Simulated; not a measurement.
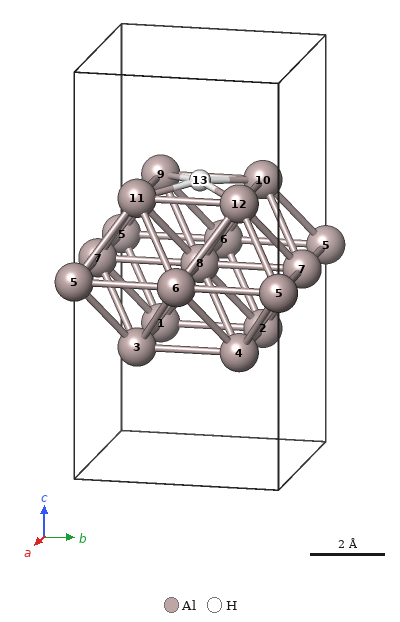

Fig. 1: The structure as given in the input (ball-and-stick view of the cell of the calculation, with the vacuum cut short, seen slightly off an axis; atoms are numbered from 1 in the order of the input). An atom can appear more than once, as a periodic image.

# Geometry relaxation of Al12H (part 1 of 2)

Al12H (slab, 13 atoms in the cell), computed with DFT PBE, scalar-relativistic, plane waves, PAW, PAW set soft_1, no spin polarisation.

The structure derives from an entry of the Crystallography Open Database. The input holds or restrains some coordinates. Forces given for the steps count only the free coordinates. Figures and captions count atoms from 1; the log counts them from 0 in places.

Input file:
```yaml
crystal:
  lattice:
    - [5.7135165837, 0.0, 0.0]
    - [0.0, 5.7135165837, 0.0]
    - [0.0, 0.0, 19.6746954375]
  atoms:
    - { symbol: Al, position: [0.25, 0.25, 0.203306832] }
    - { symbol: Al, position: [0.25, 0.75, 0.203306832] }
    - { symbol: Al, position: [0.75, 0.25, 0.203306832] }
    - { symbol: Al, position: [0.75, 0.75, 0.203306832] }
    - { symbol: Al, position: [0.0, 0.0, 0.3092728611] }
    - { symbol: Al, position: [0.0, 0.5, 0.3092728611] }
    - { symbol: Al, position: [0.5, 0.0, 0.3092728611] }
    - { symbol: Al, position: [0.5, 0.5, 0.3092728611] }
    - { symbol: Al, position: [0.25, 0.25, 0.415492858] }
    - { symbol: Al, position: [0.25, 0.75, 0.415492858] }
    - { symbol: Al, position: [0.75, 0.25, 0.415492858] }
    - { symbol: Al, position: [0.75, 0.75, 0.415492858] }
    - { symbol: H, position: [0.5, 0.5, 0.4276912679] }
basis:
  ecutwfc: 420
kpoints:
  mp_grid: { grid: [5, 5, 1] }
hamiltonian:
  xc: pbe
  pseudopotentials: { kind: paw, paw: { folder: soft_1 } }
scf:
  occupations: { method: gaussian, width: 0.1 }
output:
  forces: true
  eigenvalues: true
relax:
  adjacent_minimum: "off"
  f_tol: 0.025
  max_steps: 16
  constraints:
    - { sites: [0, 1, 2, 3, 4, 5, 6, 7, 8, 9, 10, 11] }
    - { sites: [12], fix: xy }
efield:
  axis: 3
  dipole_correction: true
  ramp_width: 0.04
```

Hardware: 1 thread of Arm Neoverse V2, 24 GiB of memory available, shared host.

Launch command:
```bash
dft run input.yaml --threads 1 --pin off --max-ram 3072MiB --backend cpu --events-out ev --progress --plain --runs-dir out
```

The program's output:
```
Engine: dft, aarch64-unknown-linux-gnu
Pseudopotentials: kind: paw
Pseudopotential: Al, paw, valence charge 3, recommended cutoff 420 eV (normal), [file]
Pseudopotential: H, paw, valence charge 1, recommended cutoff 420 eV (normal), [file]
Functional definition: PBE
  parameter kappa = 0.804
  parameter beta = 0.06672455060314922
  exchange = pbe_x(kappa = kappa, mu = beta*pi^2/3)
  correlation = pbe_c(beta = beta)
Crystal: 13 atoms, lattice volume = 642.266 Å³
Basis set: ecut = 420 eV, 12653 PW (Γ), exchange–correlation on 80×80×270 points (8 copies of the dense FFT grid, shifted against one another)
Bands: 32, of which v1, the nominal top of the filled ones, is band 19 counted from 1 (18 counted from 0)
Symmetry: 8 space group operations
Space group: P4mm (ITA 99), of the structure as read, at distance tolerance 8.6e-5 Å
k-points: 6 of 25
Non-local potential: Al, projectors of the file, l = 0: 2, l = 1: 2, l = 2: 1
Non-local potential: H, projectors of the file, l = 0: 2, l = 1: 1
PAW form: soft (Blöchl's): semilocal exchange-correlation on the pseudo side does not see the compensation charge
PAW one-centre angular grid: Al, 110 points (default); XC on 64 Gauss nodes
PAW one-centre angular grid: H, 110 points (default); XC on 64 Gauss nodes
Initial density: superposition of atomic densities (neutral atoms: chi_scale 0, normalization atom)
Initial wavefunctions: pseudopotential atomic-orbital guess
Functional: x = pbe(κ = 0.804, μ = 0.2195149727645171), c = pbe(β = 0.06672455060314922)
SCF iter   1: F=—  HF=-6463.357431 eV  |F-HF|=—  |Δ(HF+E_count)|=         —  Δρ=1.67e-2  dr2=8.41e0  ethr=3.10e-3  p=-0.000 e·Å  D=-2.79e-7 V/Å  ΔV_dip=0.00 eV  dr2_dipole=1.38e-2  V_vac-E_F(+/−)=6.23/6.23 eV  ⟨swp⟩=9.0  Hψ=1175  notcnv=0
efield: sawtooth ramp at fractional position 0.7955 (placed from the atoms, in the widest stretch of the axis that holds none; the zero of the levels goes with the place), width 0.0400; the density the first Hamiltonian is built on has a dipole p = -0.000 e·Å; the dipole correction subtracts the counter field D = -2.79e-7 V/Å, which shifts the + side's vacuum level by +0.00 eV against the − side's; the planar-averaged density in the ramp window peaks in size at 5.0e-7 e/Å³
preconditioner: auto → LDOS  [metal: Δε(μ)=0.043 eV  Ē_g=6.364 eV  σ=0.100 eV  W_gap=0.24  n_scr=66 (ndim 8)  ℏωp=8.9 eV  f_vac=0.504  D(μ)=9.44/eV (n_scr^D=50)  β→1.0]
SCF iter   2: F=—  HF=-6461.522157 eV  |F-HF|=—  |Δ(HF+E_count)|=    1.84e0  Δρ=6.56e-3  dr2=4.31e-1  ethr=3.10e-3  p=0.003 e·Å  D=9.24e-4 V/Å  ΔV_dip=-0.02 eV  dr2_dipole=5.72e-4  V_vac-E_F(+/−)=4.78/4.80 eV  ⟨swp⟩=3.0  Hψ=441  notcnv=0  defer=27
SCF iter   3: F=—  HF=-6461.578998 eV  |F-HF|=—  |Δ(HF+E_count)|=   5.68e-2  Δρ=1.43e-3  dr2=4.86e-2  ethr=1.17e-3  p=0.026 e·Å  D=7.23e-3 V/Å  ΔV_dip=-0.14 eV  dr2_dipole=2.33e-3  V_vac-E_F(+/−)=4.29/4.44 eV  ⟨swp⟩=3.0  Hψ=325  notcnv=0  defer=27
SCF iter   4: F=—  HF=-6461.569734 eV  |F-HF|=—  |Δ(HF+E_count)|=   9.26e-3  Δρ=4.64e-4  dr2=1.47e-2  ethr=1.31e-4  p=0.013 e·Å  D=3.68e-3 V/Å  ΔV_dip=-0.07 eV  dr2_dipole=1.61e-3  V_vac-E_F(+/−)=4.30/4.37 eV  ⟨swp⟩=2.0  Hψ=286  notcnv=0  defer=27
SCF iter   5: F=—  HF=-6461.567864 eV  |F-HF|=—  |Δ(HF+E_count)|=   1.87e-3  Δρ=1.78e-4  dr2=1.27e-3  ethr=3.98e-5  p=0.018 e·Å  D=4.98e-3 V/Å  ΔV_dip=-0.10 eV  dr2_dipole=3.77e-5  V_vac-E_F(+/−)=4.26/4.36 eV  ⟨swp⟩=2.0  Hψ=269  notcnv=0  defer=27
SCF iter   6: F=—  HF=-6461.567643 eV  |F-HF|=—  |Δ(HF+E_count)|=   2.21e-4  Δρ=4.10e-5  dr2=5.79e-5  ethr=3.44e-6  p=0.017 e·Å  D=4.66e-3 V/Å  ΔV_dip=-0.09 eV  dr2_dipole=1.51e-5  V_vac-E_F(+/−)=4.26/4.36 eV  ⟨swp⟩=2.5  Hψ=285  notcnv=0  defer=27
SCF iter   7: F=-6461.567636 eV  HF=-6461.567638 eV  |F-HF|=1.52e-6  |Δ(HF+E_count)|=   4.85e-6  Δρ=9.40e-6  dr2=2.13e-6  ethr=4.22e-8  p=0.017 e·Å  D=4.76e-3 V/Å  ΔV_dip=-0.09 eV  dr2_dipole=3.30e-7  V_vac-E_F(+/−)=4.26/4.36 eV  ⟨swp⟩=23.8  Hψ=1461  notcnv=0
SCF 1 converged in 7 iterations: F = -6461.567636 eV  dr2 = 2.13e-6
  greatest PAW one-centre occupation: 0.478 electrons in one spin orbital (limit 2), on the Al atom at site 2 (counted from 0), in its partial waves of l = 0
relax step   1: F+E_penalty+E_count = -6461.56763628 eV  Δ(F+E_penalty+E_count) = +0.000e0 eV  max|allowed force component| = 5.612e-1 eV/Å  Δτ_max = 0.0000 Å  (7 SCF iters, dr2 threshold 1.56e-5 eV, accepted)
Initial density: handed on by an earlier stage of this run
Initial wavefunctions: those handed on with the density
iter 1 solved again at ethr=5.63e-5 eV; its pass at ethr=3.10e-3 eV (dr2=2.08e-2 eV) is discarded
SCF iter   1: F=—  HF=-6461.669635 eV  |F-HF|=—  |Δ(HF+E_count)|=         —  Δρ=2.03e-3  dr2=2.20e-2  ethr=5.63e-5  p=0.017 e·Å  D=4.76e-3 V/Å  ΔV_dip=-0.09 eV  dr2_dipole=4.91e-4  V_vac-E_F(+/−)=4.31/4.41 eV  ⟨swp⟩=2.0  Hψ=685  notcnv=0  defer=33
efield: sawtooth ramp at fractional position 0.7955 (handed on by an earlier solve), width 0.0400; the density the first Hamiltonian is built on has a dipole p = 0.017 e·Å; the dipole correction subtracts the counter field D = 4.76e-3 V/Å, which shifts the + side's vacuum level by -0.09 eV against the − side's; the planar-averaged density in the ramp window peaks in size at 8.7e-7 e/Å³
preconditioner: auto → LDOS  [insulator: Δε(μ)=0.152 eV  Ē_g=6.149 eV  σ=0.100 eV  W_gap=0.71  n_scr=66 (ndim 8)  ℏωp=8.9 eV  f_vac=0.527  D(μ)=1.80/eV (n_scr^D=4)  ε∞_Penn≈3.1  β→1.0]
SCF iter   2: F=—  HF=-6461.665826 eV  |F-HF|=—  |Δ(HF+E_count)|=   3.81e-3  Δρ=3.48e-4  dr2=3.04e-3  ethr=5.63e-5  p=0.012 e·Å  D=3.30e-3 V/Å  ΔV_dip=-0.06 eV  dr2_dipole=1.60e-4  V_vac-E_F(+/−)=4.32/4.39 eV  ⟨swp⟩=2.0  Hψ=257  notcnv=0  defer=33
SCF iter   3: F=—  HF=-6461.665453 eV  |F-HF|=—  |Δ(HF+E_count)|=   3.73e-4  Δρ=2.43e-4  dr2=1.97e-3  ethr=8.22e-6  p=0.021 e·Å  D=5.78e-3 V/Å  ΔV_dip=-0.11 eV  dr2_dipole=1.66e-6  V_vac-E_F(+/−)=4.28/4.40 eV  ⟨swp⟩=2.0  Hψ=264  notcnv=0  defer=33
SCF iter   4: F=—  HF=-6461.665025 eV  |F-HF|=—  |Δ(HF+E_count)|=   4.28e-4  Δρ=7.63e-5  dr2=1.99e-4  ethr=5.32e-6  p=0.019 e·Å  D=5.44e-3 V/Å  ΔV_dip=-0.11 eV  dr2_dipole=4.80e-5  V_vac-E_F(+/−)=4.29/4.40 eV  ⟨swp⟩=2.7  Hψ=273  notcnv=0  defer=33
SCF iter   5: F=-6461.664982 eV  HF=-6461.664985 eV  |F-HF|=2.96e-6  |Δ(HF+E_count)|=   4.03e-5  Δρ=1.69e-5  dr2=5.89e-6  ethr=5.32e-8  p=0.018 e·Å  D=5.06e-3 V/Å  ΔV_dip=-0.10 eV  dr2_dipole=2.23e-9  V_vac-E_F(+/−)=4.29/4.39 eV  ⟨swp⟩=16.2  Hψ=1397  notcnv=0
SCF 2 converged in 5 iterations: F = -6461.664982 eV  dr2 = 5.89e-6
  greatest PAW one-centre occupation: 0.477 electrons in one spin orbital (limit 2), on the Al atom at site 1 (counted from 0), in its partial waves of l = 0
relax step   2: F+E_penalty+E_count = -6461.66498198 eV  Δ(F+E_penalty+E_count) = -9.735e-2 eV  max|allowed force component| = 4.155e-1 eV/Å  Δτ_max = 0.1950 Å  (5 SCF iters, dr2 threshold 1.97e-5 eV, accepted)
SCF iter   1: F=—  HF=-6461.726967 eV  |F-HF|=—  |Δ(HF+E_count)|=         —  Δρ=1.92e-3  dr2=2.06e-2  ethr=5.93e-4  p=0.018 e·Å  D=5.06e-3 V/Å  ΔV_dip=-0.10 eV  dr2_dipole=4.09e-4  V_vac-E_F(+/−)=4.32/4.42 eV  ⟨swp⟩=3.0  Hψ=457  notcnv=0  defer=38
efield: sawtooth ramp at fractional position 0.7955 (handed on by an earlier solve), width 0.0400; the density the first Hamiltonian is built on has a dipole p = 0.018 e·Å; the dipole correction subtracts the counter field D = 5.06e-3 V/Å, which shifts the + side's vacuum level by -0.10 eV against the − side's; the planar-averaged density in the ramp window peaks in size at 4.2e-7 e/Å³
preconditioner: auto → LDOS  [metal: Δε(μ)=0.093 eV  Ē_g=6.134 eV  σ=0.100 eV  W_gap=0.47  n_scr=66 (ndim 8)  ℏωp=8.9 eV  f_vac=0.528  D(μ)=3.33/eV (n_scr^D=6)  β→1.0]
SCF iter   2: F=—  HF=-6461.722841 eV  |F-HF|=—  |Δ(HF+E_count)|=   4.13e-3  Δρ=3.63e-4  dr2=2.94e-3  ethr=5.58e-5  p=0.012 e·Å  D=3.27e-3 V/Å  ΔV_dip=-0.06 eV  dr2_dipole=7.50e-5  V_vac-E_F(+/−)=4.35/4.41 eV  ⟨swp⟩=2.3  Hψ=366  notcnv=0  defer=37
SCF iter   3: F=—  HF=-6461.722669 eV  |F-HF|=—  |Δ(HF+E_count)|=   1.72e-4  Δρ=2.11e-4  dr2=1.69e-3  ethr=7.94e-6  p=0.015 e·Å  D=4.14e-3 V/Å  ΔV_dip=-0.08 eV  dr2_dipole=1.73e-4  V_vac-E_F(+/−)=4.33/4.41 eV  ⟨swp⟩=2.2  Hψ=260  notcnv=0  defer=37
SCF iter   4: F=—  HF=-6461.722432 eV  |F-HF|=—  |Δ(HF+E_count)|=   2.37e-4  Δρ=6.54e-5  dr2=7.56e-5  ethr=4.55e-6  p=0.015 e·Å  D=4.25e-3 V/Å  ΔV_dip=-0.08 eV  dr2_dipole=1.28e-7  V_vac-E_F(+/−)=4.33/4.41 eV  ⟨swp⟩=2.3  Hψ=258  notcnv=0  defer=37
SCF iter   5: F=-6461.722419 eV  HF=-6461.722423 eV  |F-HF|=3.97e-6  |Δ(HF+E_count)|=   9.07e-6  Δρ=1.64e-5  dr2=6.30e-6  ethr=2.92e-8  p=0.015 e·Å  D=4.20e-3 V/Å  ΔV_dip=-0.08 eV  dr2_dipole=4.62e-7  V_vac-E_F(+/−)=4.33/4.41 eV  ⟨swp⟩=16.5  Hψ=1422  notcnv=0
SCF 3 converged in 5 iterations: F = -6461.722419 eV  dr2 = 6.30e-6
  greatest PAW one-centre occupation: 0.478 electrons in one spin orbital (limit 2), on the Al atom at site 3 (counted from 0), in its partial waves of l = 0
relax step   3: F+E_penalty+E_count = -6461.72241864 eV  Δ(F+E_penalty+E_count) = -5.744e-2 eV  max|allowed force component| = 1.609e-1 eV/Å  Δτ_max = 0.1950 Å  (5 SCF iters, dr2 threshold 1.08e-5 eV, accepted)
SCF iter   1: F=—  HF=-6461.732183 eV  |F-HF|=—  |Δ(HF+E_count)|=         —  Δρ=1.21e-3  dr2=8.74e-3  ethr=2.42e-4  p=0.015 e·Å  D=4.20e-3 V/Å  ΔV_dip=-0.08 eV  dr2_dipole=7.32e-5  V_vac-E_F(+/−)=4.33/4.42 eV  ⟨swp⟩=2.2  Hψ=444  notcnv=0  defer=35
efield: sawtooth ramp at fractional position 0.7955 (handed on by an earlier solve), width 0.0400; the density the first Hamiltonian is built on has a dipole p = 0.015 e·Å; the dipole correction subtracts the counter field D = 4.20e-3 V/Å, which shifts the + side's vacuum level by -0.08 eV against the − side's; the planar-averaged density in the ramp window peaks in size at 8.8e-7 e/Å³
preconditioner: auto → LDOS  [metal: Δε(μ)=0.050 eV  Ē_g=6.119 eV  σ=0.100 eV  W_gap=0.26  n_scr=66 (ndim 8)  ℏωp=8.9 eV  f_vac=0.528  D(μ)=4.22/eV (n_scr^D=6)  β→1.0]
SCF iter   2: F=—  HF=-6461.730285 eV  |F-HF|=—  |Δ(HF+E_count)|=   1.90e-3  Δρ=2.37e-4  dr2=1.27e-3  ethr=2.36e-5  p=0.010 e·Å  D=2.90e-3 V/Å  ΔV_dip=-0.06 eV  dr2_dipole=1.20e-4  V_vac-E_F(+/−)=4.36/4.41 eV  ⟨swp⟩=2.3  Hψ=365  notcnv=0  defer=35
SCF iter   3: F=—  HF=-6461.730268 eV  |F-HF|=—  |Δ(HF+E_count)|=   1.68e-5  Δρ=1.28e-4  dr2=5.81e-4  ethr=3.45e-6  p=0.011 e·Å  D=3.08e-3 V/Å  ΔV_dip=-0.06 eV  dr2_dipole=6.91e-5  V_vac-E_F(+/−)=4.35/4.41 eV  ⟨swp⟩=2.0  Hψ=252  notcnv=0  defer=35
SCF iter   4: F=—  HF=-6461.730199 eV  |F-HF|=—  |Δ(HF+E_count)|=   6.94e-5  Δρ=3.31e-5  dr2=9.07e-6  ethr=1.57e-6  p=0.011 e·Å  D=3.08e-3 V/Å  ΔV_dip=-0.06 eV  dr2_dipole=5.47e-8  V_vac-E_F(+/−)=4.35/4.41 eV  ⟨swp⟩=2.8  Hψ=276  notcnv=0  defer=35
SCF iter   5: F=-6461.730203 eV  HF=-6461.730204 eV  |F-HF|=4.46e-7  |Δ(HF+E_count)|=   4.88e-6  Δρ=9.75e-6  dr2=1.49e-6  ethr=1.05e-8  p=0.011 e·Å  D=3.11e-3 V/Å  ΔV_dip=-0.06 eV  dr2_dipole=3.98e-9  V_vac-E_F(+/−)=4.35/4.41 eV  ⟨swp⟩=18.7  Hψ=1344  notcnv=0
SCF 4 converged in 5 iterations: F = -6461.730203 eV  dr2 = 1.49e-6
relax step   4: F+E_penalty+E_count = -6461.73020314 eV  Δ(F+E_penalty+E_count) = -7.785e-3 eV  max|allowed force component| = 4.249e-2 eV/Å  Δτ_max = 0.1283 Å  (5 SCF iters, dr2 threshold 3.88e-6 eV, accepted)
SCF iter   1: F=—  HF=-6461.730932 eV  |F-HF|=—  |Δ(HF+E_count)|=         —  Δρ=2.47e-4  dr2=3.59e-4  ethr=1.04e-5  p=0.011 e·Å  D=3.11e-3 V/Å  ΔV_dip=-0.06 eV  dr2_dipole=5.07e-6  V_vac-E_F(+/−)=4.35/4.41 eV  ⟨swp⟩=2.0  Hψ=427  notcnv=0  defer=13
efield: sawtooth ramp at fractional position 0.7955 (handed on by an earlier solve), width 0.0400; the density the first Hamiltonian is built on has a dipole p = 0.011 e·Å; the dipole correction subtracts the counter field D = 3.11e-3 V/Å, which shifts the + side's vacuum level by -0.06 eV against the − side's; the planar-averaged density in the ramp window peaks in size at 9.5e-7 e/Å³
preconditioner: auto → LDOS  [metal: Δε(μ)=0.068 eV  Ē_g=6.122 eV  σ=0.100 eV  W_gap=0.35  n_scr=66 (ndim 8)  ℏωp=8.9 eV  f_vac=0.528  D(μ)=3.98/eV (n_scr^D=6)  β→1.0]
SCF iter   2: F=—  HF=-6461.730843 eV  |F-HF|=—  |Δ(HF+E_count)|=   8.95e-5  Δρ=4.00e-5  dr2=2.54e-5  ethr=9.71e-7  p=0.012 e·Å  D=3.44e-3 V/Å  ΔV_dip=-0.07 eV  dr2_dipole=2.63e-7  V_vac-E_F(+/−)=4.34/4.41 eV  ⟨swp⟩=2.2  Hψ=355  notcnv=0  defer=13
SCF iter   3: F=—  HF=-6461.730754 eV  |F-HF|=—  |Δ(HF+E_count)|=   8.90e-5  Δρ=2.05e-5  dr2=1.48e-5  ethr=6.87e-8  p=0.012 e·Å  D=3.40e-3 V/Å  ΔV_dip=-0.07 eV  dr2_dipole=1.54e-6  V_vac-E_F(+/−)=4.35/4.41 eV  ⟨swp⟩=2.2  Hψ=264  notcnv=0  defer=13
SCF iter   4: F=—  HF=-6461.730753 eV  |F-HF|=—  |Δ(HF+E_count)|=   8.74e-7  Δρ=7.56e-6  dr2=1.27e-6  ethr=4.01e-8  p=0.012 e·Å  D=3.39e-3 V/Å  ΔV_dip=-0.07 eV  dr2_dipole=4.61e-8  V_vac-E_F(+/−)=4.35/4.41 eV  ⟨swp⟩=2.3  Hψ=259  notcnv=0  defer=13
SCF iter   5: F=—  HF=-6461.730753 eV  |F-HF|=—  |Δ(HF+E_count)|=   1.63e-7  Δρ=1.93e-6  dr2=1.27e-7  ethr=3.44e-9  p=0.012 e·Å  D=3.39e-3 V/Å  ΔV_dip=-0.07 eV  dr2_dipole=9.74e-9  V_vac-E_F(+/−)=4.35/4.41 eV  ⟨swp⟩=2.5  Hψ=268  notcnv=0  defer=13
SCF iter   6: F=-6461.730753 eV  HF=-6461.730753 eV  |F-HF|=3.77e-9  |Δ(HF+E_count)|=   2.41e-8  Δρ=4.24e-7  dr2=3.79e-9  ethr=2.70e-10  p=0.012 e·Å  D=3.39e-3 V/Å  ΔV_dip=-0.07 eV  dr2_dipole=1.51e-10  V_vac-E_F(+/−)=4.35/4.41 eV  ⟨swp⟩=14.8  Hψ=1025  notcnv=0
SCF 5 converged in 6 iterations: F = -6461.730753 eV  dr2 = 3.79e-9
relax step   5: F+E_penalty+E_count = -6461.73075285 eV  Δ(F+E_penalty+E_count) = -5.497e-4 eV  max|allowed force component| = 1.561e-3 eV/Å  Δτ_max = 0.0269 Å  (6 SCF iters, accepted)
```

The PBE relaxation behind this (13 atoms in its input) took 45 s on one thread of Arm Neoverse V2. The machine was shared with other jobs. The program was a development build.
